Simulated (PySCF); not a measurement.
Band-structure run of PbSe

- system: PbSe (Fm-3m, 2 atoms in the cell)
- method: Kohn-Sham DFT of a periodic cell in Gaussian orbitals, LDA, DZVP-MOLOPT-SR/GTH-PBE, no spin polarisation (PySCF 2.14.0)

The structure derives from an entry of the Crystallography Open Database. It belongs to a series of runs on one base structure; here: functional = LDA.

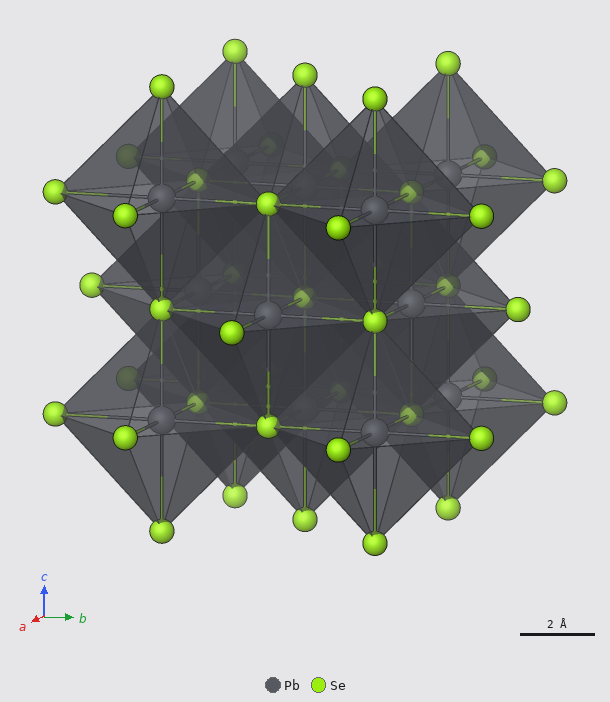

**Figure 1.** The structure as given in the input (polyhedral view of the cell 4 times as large as that of the calculation, set on its symmetry axes, seen slightly off an axis; polyhedra are completed across the faces of the cell). An atom can appear more than once, as a periodic image.

Input
```python
import json
import numpy as np
from pyscf.pbc import gto, scf, dft, df

cell = gto.Cell()
cell.basis = {'Pb': 'DZVP-MOLOPT-SR-GTH-q4', 'Se': 'DZVP-MOLOPT-SR-GTH-q6'}
cell.pseudo = {'Pb': 'GTH-PBE-q4', 'Se': 'GTH-PBE-q6'}
cell.fromfile('PbSe.xyz')
cell.ke_cutoff = 58  # hartree
cell.exp_to_discard = 0.02
cell.precision = 1e-08
cell.space_group_symmetry = True
cell.symmorphic = False
cell.max_memory = 5880  # MB
cell.verbose = 4
cell.build()

res = {}
kpts = cell.make_kpts([5, 5, 5], space_group_symmetry=True, time_reversal_symmetry=True)
cell.space_group_symmetry = False  # the mesh holds the operations; no search on the supercells of the integral code
mf = dft.KRKS(cell, kpts, xc='LDA_X,LDA_C_PW')
mf = mf.multigrid_numint()
mf = mf.smearing(sigma=0.00183747, method='fermi')  # hartree
mf.conv_tol = 1e-07
mf.max_cycle = 60

mf.kernel()
res.update(converged=bool(mf.converged), e_tot=mf.e_tot, nelec=cell.nelectron, nao=cell.nao, mesh=list(map(int, cell.mesh)), a=cell.lattice_vectors().tolist(), coords=cell.atom_coords().tolist(),
           mo_energy=[np.real(x).tolist() for x in mf.mo_energy], mo_occ=[np.real(x).tolist() for x in mf.mo_occ])
res.update(e_free=mf.e_free, e_zero=mf.e_zero)
res.update(kpts=kpts.kpts_scaled_ibz.tolist(), weights=kpts.weights_ibz.tolist())
res['parts'] = {k: float(np.real(v)) for k, v in mf.scf_summary.items() if np.isscalar(v)}
json.dump(res, open('results.json', 'w'))
if not mf.converged:
    raise SystemExit('SCF not converged')

print('levels (eV)')
for i, kp in enumerate(res['kpts'][:40]):
    print('k %7.4f %7.4f %7.4f  ' % tuple(kp), ' '.join('%.3f' % (x * 27.211386) for x in res['mo_energy'][i][:10]))

mf = mf.to_khf()  # unfold to the whole mesh
kpts = mf.kpts
# Mulliken populations
dm, s = np.asarray(mf.make_rdm1()), np.asarray(mf.get_ovlp())
sites = cell.aoslice_by_atom()[:, 2:]
tot = np.einsum('kij,kji->i', dm, s).real / len(kpts)
res['mulliken'] = [cell.atom_charge(i) - tot[a0:a1].sum() for i, (a0, a1) in enumerate(sites)]
print('Mulliken charges', np.round(res['mulliken'], 5))

scaled = np.array([[0.0, 0.0, 0.0], [0.1, 0.0, 0.1], [0.2, 0.0, 0.2], [0.3, 0.0, 0.3], [0.4, 0.0, 0.4], [0.5, 0.0, 0.5], [0.5, 0.125, 0.625], [0.5, 0.25, 0.75], [0.375, 0.375, 0.75], [0.3125, 0.3125, 0.625], [0.25, 0.25, 0.5], [0.1875, 0.1875, 0.375], [0.125, 0.125, 0.25], [0.0625, 0.0625, 0.125], [0.0, 0.0, 0.0], [0.1, 0.1, 0.1], [0.2, 0.2, 0.2], [0.3, 0.3, 0.3], [0.4, 0.4, 0.4], [0.5, 0.5, 0.5], [0.53125, 0.4375, 0.53125], [0.5625, 0.375, 0.5625], [0.59375, 0.3125, 0.59375], [0.625, 0.25, 0.625], [0.5625, 0.25, 0.6875], [0.5, 0.25, 0.75], [0.5, 0.3, 0.7], [0.5, 0.35, 0.65], [0.5, 0.4, 0.6], [0.5, 0.45, 0.55], [0.5, 0.5, 0.5], [0.475, 0.475, 0.55], [0.45, 0.45, 0.6], [0.425, 0.425, 0.65], [0.4, 0.4, 0.7], [0.375, 0.375, 0.75], [0.625, 0.25, 0.625], [0.583333, 0.166667, 0.583333], [0.541667, 0.083333, 0.541667], [0.5, 0.0, 0.5]])  # GXWKGLUWLK,UX
e_kn = mf.get_bands(cell.get_abs_kpts(scaled))[0]
res.update(band_k=np.asarray(scaled).tolist(), bands=np.asarray(e_kn).real.tolist())
for kp, e in zip(scaled, np.asarray(e_kn).real):
    print('k %7.4f %7.4f %7.4f  ' % tuple(kp), ' '.join('%8.3f' % (x * 27.211386) for x in e[:11]))
res['done'] = True
json.dump(res, open('results.json', 'w'))
```

File PbSe.xyz
```
2
Lattice="0.0000000000 3.0606500000 3.0606500000 3.0606500000 0.0000000000 3.0606500000 3.0606500000 3.0606500000 0.0000000000" Properties=species:S:1:pos:R:3 pbc="T T T"
Pb     0.0000000000      0.0000000000      0.0000000000
Se     3.0606500000      3.0606500000      3.0606500000
```

Machine: 4 threads of AMD EPYC (Zen 3), 192 GiB of memory available, shared host.

Launched with:
```bash
OMP_NUM_THREADS=4 python -u run.py > log
```

The program's output
```
Discarded 0 diffused primitive functions, 0 contracted functions
time reversal: False
k-points in IBZ                         weights
  0:  0.000000,  0.000000,  0.000000    1/125
  1:  0.600000,  0.600000, -0.000000    6/125
  2:  0.600000,  0.600000,  0.600000    8/125
  3:  0.800000,  0.400000,  0.400000    12/125
  4:  0.800000,  0.600000,  0.400000    24/125
  5:  0.800000,  0.800000,  0.000000    6/125
  6:  0.800000,  0.800000,  0.200000    24/125
  7:  0.800000,  0.800000,  0.400000    24/125
  8:  0.800000,  0.800000,  0.600000    12/125
  9:  0.800000,  0.800000,  0.800000    8/125

******** <class 'pyscf.pbc.scf.smearing.SmearingKsymAdaptedKRKS'> ********
method = SmearingKsymAdaptedKRKS
initial guess = minao
damping factor = 0
level_shift factor = 0
DIIS = <class 'pyscf.scf.diis.CDIIS'>
diis_start_cycle = 1
diis_space = 8
diis_damp = 0
SCF conv_tol = 1e-07
SCF conv_tol_grad = None
SCF max_cycles = 60
direct_scf = True
direct_scf_tol = 1e-13

******** PBC SCF flags ********
N kpts (BZ) = 125
N kpts (IBZ) = 10
Exchange divergence treatment (exxdiv) = ewald
    madelung (= occupied orbital energy shift) = 0.07927089098173512
    Total energy shift due to Ewald probe charge = -1/2 * Nelec*madelung = -0.396354454909
DF object = <pyscf.pbc.df.fft.FFTDF object>
XC functionals = LDA_X,LDA_C_PW
small_rho_cutoff = 0
Uniform grid, mesh = [31 31 31]
Set gradient conv threshold to 0.000316228
nelec by numeric integration = 10.000000000000004
init E= -12.8826456167413
    sigma = 0.00183747  Optimized mu = 0.203798257182  entropy = 7.14309213311e-06
nelec by numeric integration = 9.999999999999998
    Total E(T) = -13.0061601088277  Free energy = -13.0061601219529  E0 = -13.0061601153903
cycle= 1 E= -13.0061601088277  delta_E= -0.124  |g|= 0.377  |ddm|= 6.61
    sigma = 0.00183747  Optimized mu = 0.214425360131  entropy = 0.000920369083564
nelec by numeric integration = 9.999999999999988
    Total E(T) = -12.9942826595563  Free energy = -12.9942843507069  E0 = -12.9942835051316
cycle= 2 E= -12.9942826595563  delta_E= 0.0119  |g|= 0.532  |ddm|=  2.8
    sigma = 0.00183747  Optimized mu = 0.20232090123  entropy = 3.98926601244e-05
nelec by numeric integration = 9.999999999999993
    Total E(T) = -13.0161838877169  Free energy = -13.0161839610185  E0 = -13.0161839243677
cycle= 3 E= -13.0161838877169  delta_E= -0.0219  |g|= 0.00397  |ddm|= 1.73
    sigma = 0.00183747  Optimized mu = 0.202613565877  entropy = 4.02082759807e-05
nelec by numeric integration = 9.999999999999995
    Total E(T) = -13.0161853269388  Free energy = -13.0161854008203  E0 = -13.0161853638796
cycle= 4 E= -13.0161853269388  delta_E= -1.44e-06  |g|= 0.000282  |ddm|= 0.0219
    sigma = 0.00183747  Optimized mu = 0.202592513095  entropy = 4.02588926894e-05
nelec by numeric integration = 9.999999999999995
    Total E(T) = -13.0161853330347  Free energy = -13.0161854070093  E0 = -13.016185370022
cycle= 5 E= -13.0161853330347  delta_E= -6.1e-09  |g|= 1.62e-05  |ddm|= 0.00113
    sigma = 0.00183747  Optimized mu = 0.202591430488  entropy = 4.02489078422e-05
```

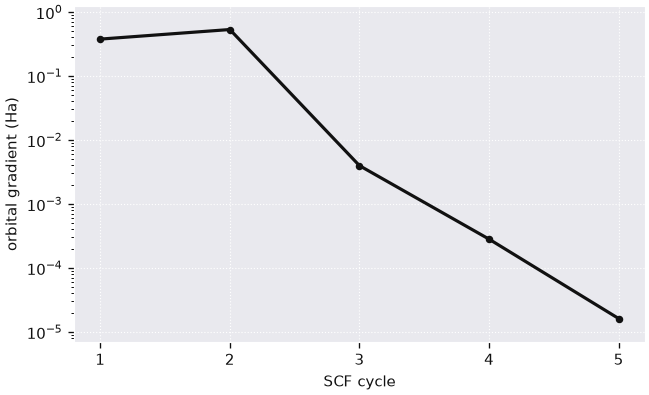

**Figure 2.** Convergence of the self-consistent field: orbital gradient against the SCF cycle. The residual falls almost steadily, with no more than small rises.

```
nelec by numeric integration = 9.99999999999999
    Total E(T) = -13.0161853330292  Free energy = -13.0161854069854  E0 = -13.0161853700073
Extra cycle  E= -13.0161853330292  delta_E= 5.5e-12  |g|= 2.39e-05  |ddm|= 0.000127
converged SCF energy = -13.0161853330292
levels (eV)
k  0.0000  0.0000  0.0000   -8.273 -0.944 3.455 3.455 3.455 10.076 10.076 10.076 11.850 11.850
k  0.6000  0.6000 -0.0000   -7.137 -2.183 0.950 2.135 2.135 8.942 10.444 10.779 10.779 16.413
k  0.6000  0.6000  0.6000   -7.343 -3.250 3.701 3.701 4.886 6.078 7.145 7.145 13.713 15.910
k  0.8000  0.4000  0.4000   -6.955 -2.528 0.445 2.335 2.571 9.000 9.771 10.752 11.005 17.413
k  0.8000  0.6000  0.4000   -7.015 -2.786 1.361 1.380 4.196 7.306 9.907 9.963 12.464 14.806
k  0.8000  0.8000  0.0000   -7.895 -1.819 2.894 2.894 4.335 7.129 9.974 9.974 10.297 14.586
k  0.8000  0.8000  0.2000   -7.374 -2.690 2.501 2.753 3.334 7.798 9.072 9.076 11.044 16.485
k  0.8000  0.8000  0.4000   -7.096 -3.209 1.804 3.250 3.949 7.057 7.770 9.491 13.631 15.042
k  0.8000  0.8000  0.6000   -7.567 -2.586 2.213 3.861 4.910 6.364 7.336 9.588 13.176 13.394
k  0.8000  0.8000  0.8000   -7.985 -1.854 3.521 3.521 4.017 8.022 8.616 8.616 12.265 12.905
Mulliken charges [ 0.49609 -0.49609]
nelec by numeric integration = 9.999999999999991
k  0.0000  0.0000  0.0000     -8.273   -0.944    3.455    3.455    3.455   10.076   10.076   10.076   11.850   11.850   11.850
k  0.1000  0.0000  0.1000     -8.177   -1.261    3.291    3.291    4.001    8.437    9.935    9.935   11.321   12.670   12.670
k  0.2000  0.0000  0.2000     -7.895   -1.819    2.894    2.894    4.335    7.129    9.974    9.974   10.297   14.586   14.586
k  0.3000  0.0000  0.3000     -7.499   -2.182    2.455    2.455    2.645    8.547    9.448   10.327   10.327   15.727   17.209
k  0.4000  0.0000  0.4000     -7.137   -2.183    0.950    2.135    2.135    8.942   10.444   10.779   10.779   16.413   18.158
k  0.5000  0.0000  0.5000     -6.987   -2.027    0.180    2.019    2.019    8.776   10.997   10.997   11.402   16.710   17.720
k  0.5000  0.1250  0.6250     -6.953   -2.390    0.386    1.656    3.022    9.122    9.334   11.087   11.525   16.877   17.264
k  0.5000  0.2500  0.7500     -6.917   -2.684    0.950    0.950    4.494    7.115   10.321   10.321   13.443   13.443   17.526
k  0.3750  0.3750  0.7500     -6.955   -2.710    0.590    2.505    2.831    8.704    9.294   10.811   11.206   16.713   17.833
k  0.3125  0.3125  0.6250     -7.038   -3.005    1.074    3.045    3.608    7.631    8.176   10.275   13.253   15.186   15.928
k  0.2500  0.2500  0.5000     -7.288   -2.921    1.685    3.607    4.491    6.636    7.424    9.809   13.954   14.347   15.805
k  0.1875  0.1875  0.3750     -7.640   -2.474    2.343    3.878    4.879    6.466    7.405    9.562   13.010   13.197   15.731
k  0.1250  0.1250  0.2500     -7.973   -1.828    2.928    3.754    4.302    7.618    8.204    9.619   12.357   12.430   13.824
k  0.0625  0.0625  0.1250     -8.198   -1.214    3.320    3.543    3.708    9.116    9.375    9.901   11.977   11.993   12.429
k  0.0000  0.0000  0.0000     -8.273   -0.944    3.455    3.455    3.455   10.076   10.076   10.076   11.850   11.850   11.850
k  0.1000  0.1000  0.1000     -8.201   -1.209    3.471    3.471    3.628    9.284    9.560    9.560   12.026   12.141   12.141
k  0.2000  0.2000  0.2000     -7.985   -1.854    3.522    3.522    4.018    8.022    8.616    8.616   12.265   12.905   12.905
k  0.3000  0.3000  0.3000     -7.665   -2.615    3.607    3.607    4.448    6.932    7.748    7.748   12.820   14.145   14.145
k  0.4000  0.4000  0.4000     -7.343   -3.250    3.701    3.701    4.886    6.078    7.145    7.145   13.713   15.910   15.910
k  0.5000  0.5000  0.5000     -7.197   -3.509    3.746    3.746    5.315    5.508    6.925    6.925   14.232   17.934   17.934
k  0.5312  0.4375  0.5312     -7.169   -3.440    3.086    3.569    4.676    6.102    7.200    7.841   14.012   16.441   17.384
k  0.5625  0.3750  0.5625     -7.094   -3.245    2.000    3.187    3.876    7.096    7.852    9.235   13.266   15.395   17.015
k  0.5938  0.3125  0.5938     -7.004   -2.971    1.078    2.800    3.263    8.041    8.614   10.281   12.144   15.757   17.142
k  0.6250  0.2500  0.6250     -6.955   -2.710    0.590    2.505    2.831    8.704    9.294   10.811   11.206   16.713   17.833
k  0.5625  0.2500  0.6875     -6.938   -2.696    0.683    1.584    3.863    7.777    9.784   10.684   12.043   15.045   17.983
k  0.5000  0.2500  0.7500     -6.917   -2.684    0.950    0.950    4.494    7.115   10.321   10.321   13.443   13.443   17.526
k  0.5000  0.3000  0.7000     -6.947   -2.793    1.115    1.211    4.478    7.015   10.096   10.245   13.369   13.388   18.074
k  0.5000  0.3500  0.6500     -7.021   -3.037    1.591    1.895    4.447    6.772    9.288    9.845   13.343   13.779   18.945
k  0.5000  0.4000  0.6000     -7.107   -3.282    2.321    2.795    4.474    6.454    8.138    8.927   13.629   14.878   17.844
k  0.5000  0.4500  0.5500     -7.173   -3.450    3.191    3.541    4.800    5.972    7.208    7.717   14.050   16.494   17.573
k  0.5000  0.5000  0.5000     -7.197   -3.509    3.746    3.746    5.315    5.508    6.925    6.925   14.232   17.934   17.934
k  0.4750  0.4750  0.5500     -7.179   -3.464    3.286    3.628    4.849    5.923    7.105    7.572   14.092   16.783   17.504
k  0.4500  0.4500  0.6000     -7.128   -3.336    2.433    3.349    4.175    6.691    7.565    8.691   13.640   15.641   17.110
k  0.4250  0.4250  0.6500     -7.057   -3.141    1.595    3.025    3.608    7.493    8.157    9.717   12.823   15.395   17.000
k  0.4000  0.4000  0.7000     -6.989   -2.913    0.939    2.732    3.162    8.204    8.761   10.426   11.931   15.941   17.235
k  0.3750  0.3750  0.7500     -6.955   -2.710    0.590    2.505    2.831    8.704    9.294   10.811   11.206   16.713   17.833
k  0.6250  0.2500  0.6250     -6.955   -2.710    0.590    2.505    2.831    8.704    9.294   10.811   11.206   16.713   17.833
k  0.5833  0.1667  0.5833     -6.961   -2.403    0.365    2.240    2.417    9.075   10.079   10.631   11.119   17.906   18.086
k  0.5417  0.0833  0.5417     -6.979   -2.135    0.226    2.075    2.127    8.907   10.728   10.819   11.328   17.093   17.987
k  0.5000  0.0000  0.5000     -6.987   -2.027    0.180    2.019    2.019    8.776   10.997   10.997   11.402   16.710   17.720
```

Results in brief

| quantity | value |
| --- | --- |
| outcome | converged |
| space group (tolerance 0.01 Å) | Fm-3m (225) |
| electrons treated | 10 |
| free energy | −354.1884 eV |
| total energy | −354.1884 eV |
| Fermi energy | 5.513 eV |
| gap on the k-point mesh | 1.17 eV |
| gap on the band path | 0.19 eV |
| wall time | 25 s (CPU time 86 s) |
| peak memory | 1.6 GiB |

Remarks

Spin–orbit coupling is left out, which matters for Pb.
